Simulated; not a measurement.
# Bands of AlNi₃ along high-symmetry lines by spin

AlNi₃ in the cubic space group Pm3̄m; a = 3.523 Å. An LDA calculation by the program (a plane-wave cutoff of 420 eV and 10 × 10 × 10 k-points). The cell of 4 atoms carries a moment of 0.49 μB. Zero is the Fermi level, the same for both spins.

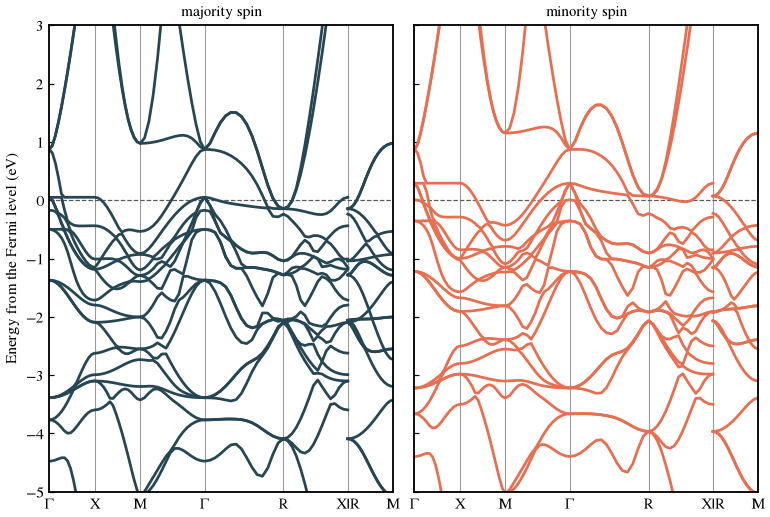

Six majority bands cross the Fermi level. Four minority bands cross the Fermi level. The bands are those of this one magnetic state; whether another order of the moments lies lower isn't tested here.

Cost of the run (SCF, bands and DOS, LDA, spin-polarised, AlNi3, 4 atoms, k-mesh 10×10×10, cutoff 420 eV, dense mesh 18×18×18): 23 s of wall time on 2 threads of Arm Neoverse V2, shared host.
